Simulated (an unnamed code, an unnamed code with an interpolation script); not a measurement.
**Settings in Wannier-interpolated G0W0: K2PdCl4 (P4/mmm)**

Wanted: errors and cost of interpolated bands of K2PdCl4 (P4/mmm) under coarser or faulty settings.

Method: maximally localised Wannier functions, LDA, plane waves, PAW; PAW set soft_1, in the unnamed code.

## Step 1: Starting point

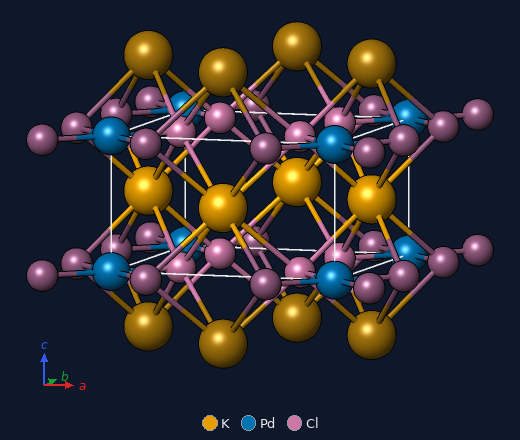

The starting structure, seen slightly off an axis (potassium orange, palladium blue, chlorine pink). Some periodic images of atoms are drawn too.

Coordinates:

```cif
data_structure
_symmetry_space_group_name_H-M 'P4/mmm'
_symmetry_Int_Tables_number 123
_cell_length_a 7.0259
_cell_length_b 7.0259
_cell_length_c 4.0797
_cell_angle_alpha 90.000
_cell_angle_beta 90.000
_cell_angle_gamma 90.000
_cell_volume 201.39
loop_
_atom_site_label
_atom_site_type_symbol
_atom_site_symmetry_multiplicity
_atom_site_Wyckoff_symbol
_atom_site_fract_x
_atom_site_fract_y
_atom_site_fract_z
_atom_site_occupancy
K1 K 2 e 0.00000 0.50000 0.50000 1
Pd1 Pd 1 a 0.00000 0.00000 0.00000 1
Cl1 Cl 4 j 0.23214 0.23214 0.00000 1
```

The cell and positions come from the Crystallography Open Database and are kept as given unless a step says otherwise.

## Step 2: Wannier model on 4×4×8

input.yaml reads:

```yaml
crystal:
  lattice:
    - [7.0259, 0.0, 0.0]
    - [0.0, 7.0259, 0.0]
    - [0.0, 0.0, 4.0797]
  atoms:
    - { symbol: K, position: [0.0, 0.5, 0.5] }
    - { symbol: K, position: [0.5, 0.0, 0.5] }
    - { symbol: Pd, position: [0.0, 0.0, 0.0] }
    - { symbol: Cl, position: [0.23214, 0.23214, 0.0] }
    - { symbol: Cl, position: [0.76786, 0.23214, 0.0] }
    - { symbol: Cl, position: [0.76786, 0.76786, 0.0] }
    - { symbol: Cl, position: [0.23214, 0.76786, 0.0] }
kpoints:
  mp_grid: { grid: [2, 2, 4] }
hamiltonian:
  xc: lda
  pseudopotentials: { kind: paw, paw: { folder: soft_1 }, xc_functional: pbe }
scf:
  occupations: { method: fixed }
  n_extra_bands: 107
output:
  wannier:
    kmesh: [4, 4, 8]
    projections: [{ species: Cl, l: p, shell: 3 }, { species: Pd, l: d, shell: 4 }]
    minimise: true
    write_hr: true
    seedname: w
    conv_tol: 1.0e-06
    max_iter: 20000
    stability_check: false
    disentanglement:
      window: [-0.84, 10.95]
      frozen_window: [-0.84, 6.39]
      conv_tol: 1.0e-08
```

Launch:

```sh
> dft run input.yaml --threads 8 --pin off --max-ram 18432MiB --backend cpu --events-out ev --progress --plain --runs-dir out
```

Numbers of over 12 decimals in the logs are rounded to 6 here.

What it wrote:

```text
scf.n_extra_bands = 107 over 32 filled bands (N_el = 64.0): the run solves 139 bands
Engine: dft, x86_64-unknown-linux-gnu
Pseudopotentials: kind: paw
Pseudopotential: K, paw, valence charge 9, recommended cutoff 420 eV (normal), soft_1/K.paw
Pseudopotential: Pd, paw, valence charge 18, recommended cutoff 420 eV (normal), soft_1/Pd.paw
Pseudopotential: Cl, paw, valence charge 7, recommended cutoff 420 eV (normal), soft_1/Cl.paw
Functional definition: SPW92
  exchange = slater_x
  correlation = pw_c
Crystal: 7 atoms, lattice volume = 201.387 Å³
Basis set: ecut = 420 eV, 3945 PW (Γ)
Bands: 139, of which v1, the nominal top of the filled ones, is band 32 counted from 1 (31 counted from 0)
Symmetry: 16 space group operations
Space group: P4/mmm (ITA 123), of the structure as read, at distance tolerance 5.9e-5 Å
k-points: 9 of 16
Non-local potential: K, projectors of the file, l = 0: 3, l = 1: 2, l = 2: 2
Non-local potential: Pd, projectors of the file, l = 0: 2, l = 1: 2, l = 2: 2, l = 3: 1
Non-local potential: Cl, projectors of the file, l = 0: 2, l = 1: 2, l = 2: 1
PAW form: soft (Blöchl's): semilocal exchange-correlation on the pseudo side does not see the compensation charge
PAW frozen core: K, regenerated for the run's functional, and the local potential with it (the file was generated under x = pbe(κ = 0.804, μ = 0.219515), c = pbe(β = 0.066725))
PAW frozen core: Pd, regenerated for the run's functional, and the local potential with it (the file was generated under x = pbe(κ = 0.804, μ = 0.219515), c = pbe(β = 0.066725))
PAW frozen core: Cl, regenerated for the run's functional, and the local potential with it (the file was generated under x = pbe(κ = 0.804, μ = 0.219515), c = pbe(β = 0.066725))
PAW one-centre angular grid: K, 110 points (default); XC on 64 Gauss nodes
PAW one-centre angular grid: Pd, 590 points (default); XC on 64 Gauss nodes
PAW one-centre angular grid: Cl, 110 points (default); XC on 64 Gauss nodes
Initial density: superposition of atomic densities (chi_scale 0.1, normalization cell, long waves kept (reshape's long-wave potential 0.01 eV rms))
Initial wavefunctions: pseudopotential atomic-orbital guess
Functional: x = slater, c = lda
SCF iter   1: F=—  HF=-14027.551244 eV  |F-HF|=—  |Δ(HF+E_count)|=         —  Δρ=6.59e-2  dr2=1.34e1  ethr=3.10e-3  ⟨swp⟩=4.1  Hψ=4440  notcnv=0  defer=899
preconditioner: auto → Resta (q_TF=auto, 2.254 Å⁻¹)  ε∞=1.5  [insulator: Δε(μ)=1.476 eV  Ē_g=26.227 eV  n_scr=38 (ndim 8)  ℏωp=18.9 eV  f_vac=0.091  ε∞_Penn≈1.5]
SCF iter   2: F=—  HF=-14024.514286 eV  |F-HF|=—  |Δ(HF+E_count)|=    3.04e0  Δρ=4.80e-2  dr2=6.59e0  ethr=3.10e-3  ⟨swp⟩=3.0  Hψ=1777  notcnv=0  defer=928
SCF iter   3: F=—  HF=-14023.259791 eV  |F-HF|=—  |Δ(HF+E_count)|=    1.25e0  Δρ=1.87e-2  dr2=8.73e-1  ethr=3.10e-3  ⟨swp⟩=2.8  Hψ=1750  notcnv=0  defer=925
SCF iter   4: F=—  HF=-14023.026880 eV  |F-HF|=—  |Δ(HF+E_count)|=   2.33e-1  Δρ=6.42e-3  dr2=8.73e-2  ethr=1.36e-3  ⟨swp⟩=2.0  Hψ=1450  notcnv=0  defer=902
SCF iter   5: F=—  HF=-14022.993751 eV  |F-HF|=—  |Δ(HF+E_count)|=   3.31e-2  Δρ=1.18e-3  dr2=3.80e-3  ethr=1.36e-4  ⟨swp⟩=2.7  Hψ=571  notcnv=0  defer=944
SCF iter   6: F=—  HF=-14022.993052 eV  |F-HF|=—  |Δ(HF+E_count)|=   6.99e-4  Δρ=1.89e-4  dr2=1.11e-4  ethr=5.94e-6  ⟨swp⟩=2.0  Hψ=540  notcnv=0  defer=944
SCF iter   7: F=—  HF=-14022.993134 eV  |F-HF|=—  |Δ(HF+E_count)|=   8.19e-5  Δρ=3.14e-5  dr2=3.07e-6  ethr=1.73e-7  ⟨swp⟩=2.2  Hψ=550  notcnv=0  defer=913
SCF iter   8: F=—  HF=-14022.993136 eV  |F-HF|=—  |Δ(HF+E_count)|=   2.08e-6  Δρ=1.61e-5  dr2=6.74e-7  ethr=4.80e-9  ⟨swp⟩=2.6  Hψ=1446  notcnv=0  defer=899
SCF iter   9: F=-14022.993136 eV  HF=-14022.993136 eV  |F-HF|=2.47e-8  |Δ(HF+E_count)|=   4.55e-9  Δρ=2.59e-6  dr2=1.56e-8  ethr=1.56e-10  ⟨swp⟩=14.8  Hψ=11784  notcnv=0
SCF 1 converged in 9 iterations: F = -14022.993136 eV  dr2 = 1.56e-8
[...]
NSCF: frozen V_eff on 34 k-points
the Wannier pass solved 34 of the 128 points of its mesh, and has the states at the others by symmetry: states obtained by the crystal's operations at points that were solved too leave a residual of 5.41e-13 eV (read by the count's bands and the next), within 6.67e-6 eV
SCF converged after 9 iterations
Free energy (F): -14022.993136 eV
Harris-Foulkes:  -14022.993136 eV  (|F-HF|=2.47e-8)
Internal energy: -14022.993136 eV  (E = F + TS)
E sigma→0 (E₀):  -14022.993136 eV
Fermi energy:    2.499158 eV
--- Per-component energies (eV) ---
  E_band       = -730.343342
  E_kinetic    = 1565.930176
  E_local      = -6713.530903  (includes V_loc(G=0)·N_el)
  E_nonlocal   = 539.327575
  E_hartree    = 2675.030025
  E_xc         = -827.737669
  E_vxc        = -965.178162  (∫ρ·V_xc dr)
  E_paw        = -7669.209276  (= ΣΔE_a)
  E_vpaw       = -506.953393  (= ΣTr[D̂ρ^β])
  E_aug_tail   = 0.000626  (compensation charges beyond the density's cutoff)
  E_ewald      = -3594.761391
  E_core_change = 1.957702  (= ΣΔE_core)
  E_smearing   = -0.000000  (= −TS)
  E_closure    = 0.000000  (closes the sum)
  Σ components = -14022.993136   (vs F -14022.993136, Δ=0.00e0)
--- Band table (eV; the first three rows and the last of 9) ---
  k-point 0: bands = [... 28 lower, 1.6305, 1.7096, 2.4186, 2.4186, 4.6954, 6.4816, 7.8306, 9.4373, ... 103 higher]
  k-point 1: bands = [... 28 lower, 1.8047, 1.9951, 2.2976, 2.2976, 4.7141, 7.3409, 7.9967, 8.6680, ... 103 higher]
  k-point 2: bands = [... 28 lower, 1.9121, 2.1939, 2.1939, 2.4222, 4.7329, 6.7955, 8.9646, 9.1515, ... 103 higher]
  k-point 8: bands = [... 28 lower, 2.1139, 2.1139, 2.2091, 2.4992, 4.0379, 7.6175, 9.4459, 9.9495, ... 103 higher]
Error: <dir> a combination of the trial orbitals is all but absent from every band inside the outer window at ik = 3: its weight there is 3.8e-15 of the largest combination's or less, which the computation cannot tell from zero, so that the projections give no starting gauge (the trial orbitals are those of output.wannier.projections, and ik = 3 is k-point 4 of the .win and .amn files); widen output.wannier.disentanglement.window
```

Run time: 14 s. Hardware: 8 threads of INTEL XEON PLATINUM 8581C at 2.10GHz (Emerald Rapids), shared host; peak memory 1.7 GiB.

Reading the cycles: dr2 is the Hartree energy of the density residual (eV), the measure of convergence; HF is the Harris–Foulkes estimate of the energy, which meets the free energy F at convergence.

The run ended with an error after its SCF cycle had converged; no result of it is taken.

The program's message: “Error: <dir> a combination of the trial orbitals is all but absent from every band inside the outer window at ik = 3: its weight there is 3.8e-15 of the largest combination's or less, which the comput …”

## Step 3: Wannier model on 4×4×8

input.yaml: that of step 2 with these lines changed.

```diff
@@ -24,3 +24,6 @@
     kmesh: [4, 4, 8]
-    projections: [{ species: Cl, l: p, shell: 3 }, { species: Pd, l: d, shell: 4 }]
+    projections:
+      - { species: Cl, l: p, shell: 3 }
+      - { species: K, l: s, shell: 4 }
+      - { species: Pd, l: d, shell: 4 }
     minimise: true
@@ -32,4 +35,4 @@
     disentanglement:
-      window: [-0.84, 10.95]
-      frozen_window: [-0.84, 6.39]
+      window: [-0.84, 15.56]
+      frozen_window: [-0.84, 6.79]
       conv_tol: 1.0e-08
```

What it wrote:

```text
scf.n_extra_bands = 107 over 32 filled bands (N_el = 64.0): the run solves 139 bands
Engine: dft, x86_64-unknown-linux-gnu
Pseudopotentials: kind: paw
Pseudopotential: K, paw, valence charge 9, recommended cutoff 420 eV (normal), soft_1/K.paw
Pseudopotential: Pd, paw, valence charge 18, recommended cutoff 420 eV (normal), soft_1/Pd.paw
Pseudopotential: Cl, paw, valence charge 7, recommended cutoff 420 eV (normal), soft_1/Cl.paw
Functional definition: SPW92
  exchange = slater_x
  correlation = pw_c
Crystal: 7 atoms, lattice volume = 201.387 Å³
Basis set: ecut = 420 eV, 3945 PW (Γ)
Bands: 139, of which v1, the nominal top of the filled ones, is band 32 counted from 1 (31 counted from 0)
Symmetry: 16 space group operations
Space group: P4/mmm (ITA 123), of the structure as read, at distance tolerance 5.9e-5 Å
k-points: 9 of 16
Non-local potential: K, projectors of the file, l = 0: 3, l = 1: 2, l = 2: 2
Non-local potential: Pd, projectors of the file, l = 0: 2, l = 1: 2, l = 2: 2, l = 3: 1
Non-local potential: Cl, projectors of the file, l = 0: 2, l = 1: 2, l = 2: 1
PAW form: soft (Blöchl's): semilocal exchange-correlation on the pseudo side does not see the compensation charge
PAW frozen core: K, regenerated for the run's functional, and the local potential with it (the file was generated under x = pbe(κ = 0.804, μ = 0.219515), c = pbe(β = 0.066725))
PAW frozen core: Pd, regenerated for the run's functional, and the local potential with it (the file was generated under x = pbe(κ = 0.804, μ = 0.219515), c = pbe(β = 0.066725))
[...]
SCF converged after 9 iterations
Free energy (F): -14022.993136 eV
Harris-Foulkes:  -14022.993136 eV  (|F-HF|=2.47e-8)
Internal energy: -14022.993136 eV  (E = F + TS)
E sigma→0 (E₀):  -14022.993136 eV
Fermi energy:    2.499158 eV
--- Per-component energies (eV) ---
  E_band       = -730.343342
  E_kinetic    = 1565.930176
  E_local      = -6713.530903  (includes V_loc(G=0)·N_el)
  E_nonlocal   = 539.327575
  E_hartree    = 2675.030025
  E_xc         = -827.737669
  E_vxc        = -965.178162  (∫ρ·V_xc dr)
  E_paw        = -7669.209276  (= ΣΔE_a)
  E_vpaw       = -506.953393  (= ΣTr[D̂ρ^β])
  E_aug_tail   = 0.000626  (compensation charges beyond the density's cutoff)
  E_ewald      = -3594.761391
  E_core_change = 1.957702  (= ΣΔE_core)
  E_smearing   = -0.000000  (= −TS)
  E_closure    = 0.000000  (closes the sum)
  Σ components = -14022.993136   (vs F -14022.993136, Δ=0.00e0)
--- Band table (eV; the first three rows and the last of 9) ---
  k-point 0: bands = [... 28 lower, 1.6305, 1.7096, 2.4186, 2.4186, 4.6954, 6.4816, 7.8306, 9.4373, ... 103 higher]
  k-point 1: bands = [... 28 lower, 1.8047, 1.9951, 2.2976, 2.2976, 4.7141, 7.3409, 7.9967, 8.6680, ... 103 higher]
  k-point 2: bands = [... 28 lower, 1.9121, 2.1939, 2.1939, 2.4222, 4.7329, 6.7955, 8.9646, 9.1515, ... 103 higher]
  k-point 8: bands = [... 28 lower, 2.1139, 2.1139, 2.2091, 2.4992, 4.0379, 7.6175, 9.4459, 9.9495, ... 103 higher]
Error: <dir> a combination of the trial orbitals is all but absent from every band inside the outer window at ik = 4: its weight there is 4.2e-15 of the largest combination's or less, which the computation cannot tell from zero, so that the projections give no starting gauge (the trial orbitals are those of output.wannier.projections, and ik = 4 is k-point 5 of the .win and .amn files); widen output.wannier.disentanglement.window
```

Run time: 14 s. Hardware: 8 threads; peak memory 1.7 GiB.

The run ended with an error after its SCF cycle had converged; no result of it is taken.

The program's message: “Error: <dir> a combination of the trial orbitals is all but absent from every band inside the outer window at ik = 4: its weight there is 4.2e-15 of the largest combination's or less, which the comput …”

## Step 4: Wannier model on 4×4×8

Localised functions give a small Hamiltonian that interpolates between mesh points at no cost.

input.yaml: that of step 3 with these lines changed.

```diff
@@ -24,6 +24,3 @@
     kmesh: [4, 4, 8]
-    projections:
-      - { species: Cl, l: p, shell: 3 }
-      - { species: K, l: s, shell: 4 }
-      - { species: Pd, l: d, shell: 4 }
+    projections: [{ species: Cl, l: p, shell: 3 }, { species: Pd, l: d, shell: 4 }]
     minimise: true
@@ -35,4 +32,4 @@
     disentanglement:
-      window: [-0.84, 15.56]
-      frozen_window: [-0.84, 6.79]
+      window: [-2.21, 7.39]
+      frozen_window: [-2.21, 4.39]
       conv_tol: 1.0e-08
```

What it wrote:

```text
[...]
Crystal: 7 atoms, lattice volume = 201.387 Å³
Basis set: ecut = 420 eV, 3945 PW (Γ)
Bands: 139, of which v1, the nominal top of the filled ones, is band 32 counted from 1 (31 counted from 0)
Symmetry: 16 space group operations
[...]
k-points: 9 of 16
[...]
SCF iter   1: F=—  HF=-14027.551244 eV  |F-HF|=—  |Δ(HF+E_count)|=         —  Δρ=6.59e-2  dr2=1.34e1  ethr=3.10e-3  ⟨swp⟩=4.1  Hψ=4440  notcnv=0  defer=899
[...]
SCF iter   9: F=-14022.993136 eV  HF=-14022.993136 eV  |F-HF|=2.47e-8  |Δ(HF+E_count)|=   4.55e-9  Δρ=2.59e-6  dr2=1.56e-8  ethr=1.56e-10  ⟨swp⟩=14.8  Hψ=11784  notcnv=0
SCF 1 converged in 9 iterations: F = -14022.993136 eV  dr2 = 1.56e-8
[...]
NSCF: frozen V_eff on 34 k-points
[...]
SCF converged after 9 iterations
Free energy (F): -14022.993136 eV
[...]
Internal energy: -14022.993136 eV  (E = F + TS)
E sigma→0 (E₀):  -14022.993136 eV
Fermi energy:    2.499158 eV
[...]
--- Band table (eV; the first three rows and the last of 9) ---
  k-point 0: bands = [... 28 lower, 1.6305, 1.7096, 2.4186, 2.4186, 4.6954, 6.4816, 7.8306, 9.4373, ... 103 higher]
  k-point 1: bands = [... 28 lower, 1.8047, 1.9951, 2.2976, 2.2976, 4.7141, 7.3409, 7.9967, 8.6680, ... 103 higher]
  k-point 2: bands = [... 28 lower, 1.9121, 2.1939, 2.1939, 2.4222, 4.7329, 6.7955, 8.9646, 9.1515, ... 103 higher]
  k-point 8: bands = [... 28 lower, 2.1139, 2.1139, 2.2091, 2.4992, 4.0379, 7.6175, 9.4459, 9.9495, ... 103 higher]
Wannier search: line search 1 of at most 20000: gauge-dependent spread (as the search counts it) 0.4601119 Å², largest recent change 8.1e-2 Å² against conv_tol 1.0e-6 Å², 0 stops escaped
```

It took 13 s on 8 threads; peak memory 1.7 GiB; 94 s of CPU time.

This step gave:

```yaml
gauge_invariant_spread: 21.34 Å²
diagonal_spread: 7.58e-5 Å²
off_diagonal_spread: 0.3859 Å²
total_spread: 21.73 Å²
least_projectability: 0.7989
localisation_steps: 22
disentanglement_steps: 3
r_m_s_interpolation_error: 8.66e-5 eV
r_m_s_error_near_the_gap: 1.09e-4 eV
```

Near the gap the model misses directly solved bands by 0.1 meV r.m.s. and by 1 meV at most in the window tested. This tests the starting bands, not the corrections carried with them.

Frozen up to 1.89 eV; above it the model need not follow the bands. The electronic bands at the labelled points (eV, zero at the valence-band top):

| point | band 29 | band 30 | band 31 | band 32 | band 33 |
| --- | --- | --- | --- | --- | --- |
| Γ | -0.87 | -0.79 | -0.08 | -0.08 | 2.20 |
| X | -0.90 | -0.53 | -0.10 | -0.02 | 1.90 |
| M | -0.87 | -0.20 | -0.03 | -0.03 | 1.39 |
| Γ | -0.87 | -0.79 | -0.08 | -0.08 | 2.20 |
| Z | -0.59 | -0.31 | -0.31 | -0.08 | 2.23 |
| R | -0.45 | -0.42 | -0.29 | -0.02 | 1.96 |
| A | -0.39 | -0.39 | -0.29 | 0.00 | 1.54 |
| Z | -0.59 | -0.31 | -0.31 | -0.08 | 2.23 |
| jump to X | -0.90 | -0.53 | -0.10 | -0.02 | 1.90 |
| R | -0.45 | -0.42 | -0.29 | -0.02 | 1.96 |
| jump to M | -0.87 | -0.20 | -0.03 | -0.03 | 1.39 |
| A | -0.39 | -0.39 | -0.29 | 0.00 | 1.54 |

The same for Kohn-Sham, solved directly:

| point | band 29 | band 30 | band 31 | band 32 | band 33 |
| --- | --- | --- | --- | --- | --- |
| Γ | -0.87 | -0.79 | -0.08 | -0.08 | 2.20 |
| X | -0.90 | -0.53 | -0.10 | -0.02 | 1.90 |
| M | -0.87 | -0.20 | -0.03 | -0.03 | 1.39 |
| Γ | -0.87 | -0.79 | -0.08 | -0.08 | 2.20 |
| Z | -0.59 | -0.31 | -0.31 | -0.08 | 2.23 |
| R | -0.45 | -0.42 | -0.29 | -0.02 | 1.96 |
| A | -0.39 | -0.39 | -0.29 | 0.00 | 1.54 |
| Z | -0.59 | -0.31 | -0.31 | -0.08 | 2.23 |
| X | -0.90 | -0.53 | -0.10 | -0.02 | 1.90 |
| R | -0.45 | -0.42 | -0.29 | -0.02 | 1.96 |
| M | -0.87 | -0.20 | -0.03 | -0.03 | 1.39 |
| A | -0.39 | -0.39 | -0.29 | 0.00 | 1.54 |

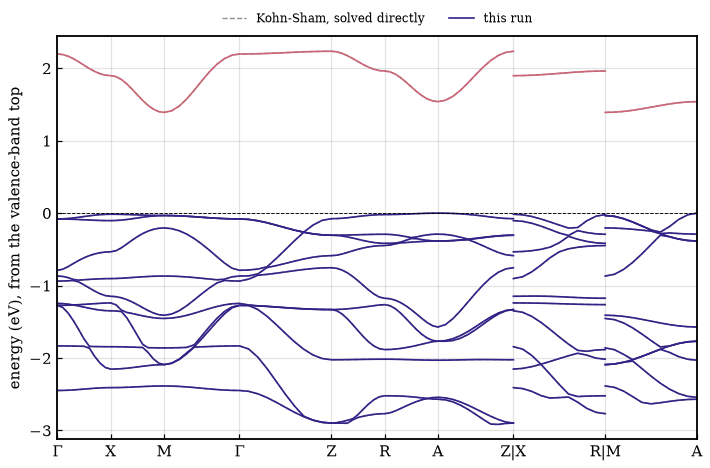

Electronic bands along the path; lines of filled and empty bands in two colours; dashed: Kohn-Sham, solved directly.

(Continued in part 2 of 2.)

[Paths, hosts, dates, memory and timing lines, banners, echoed tables and standing remarks are left out of the program output.]

[Logs are printed without paths, hosts, clocks, repeated set-up lines and the standing remarks that a program may print on its own settings, such as how far it seeks lower states.]

[Runs of the session that timed out or met a known fault of the program may be left out.]

[Hosts, paths, dates, database ids (printed as entryN), source tags and the programs' standing remarks are cut or masked in the printed files.]
